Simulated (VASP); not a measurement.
# Neighbours in Cu₃N, shell by shell

Cu₃N (space group Pm3̄m, No. 221); a = 3.731 Å. This is the relaxed structure, by LDA in VASP.

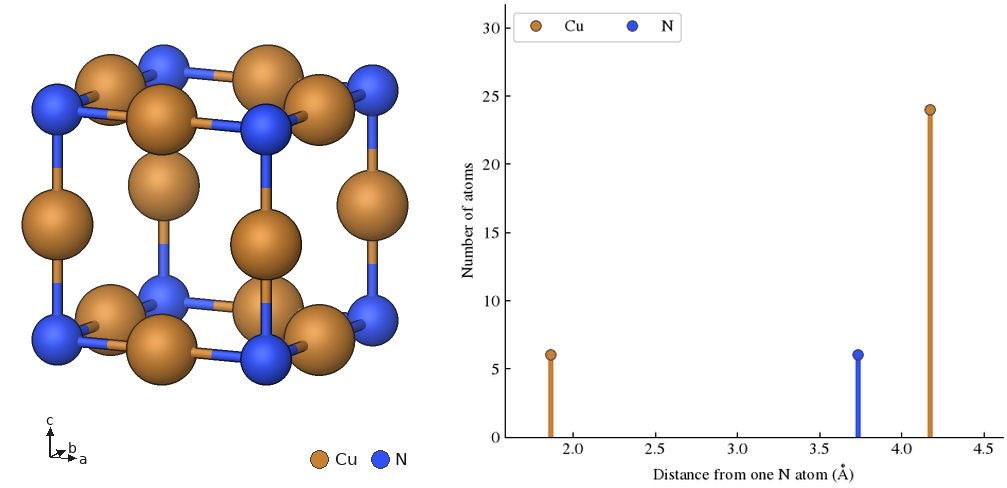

Counting outward from one N, the atoms come in shells: 6 Cu at 1.87 Å, 6 N at 3.73 Å and 24 Cu at 4.17 Å. A pair distribution function has its peaks at these distances, each broadened by the atoms' motion. The nearest other N atoms lie 3.73 Å away, 2.00 times as far as the first shell.

| distance (Å) | element | atoms |
| --- | --- | --- |
| 1.865 | Cu | 6 |
| 3.731 | N | 6 |
| 4.171 | Cu | 24 |

The relaxed cell's volume is 6.4 % smaller than the measured one.

Run time: 86 s on 2 MPI ranks of AMD EPYC 7R13 (Zen 3), shared host (VASP, cell relaxation, LDA, Cu3N, 4 atoms, k-mesh 6×6×6, cutoff 560 eV).
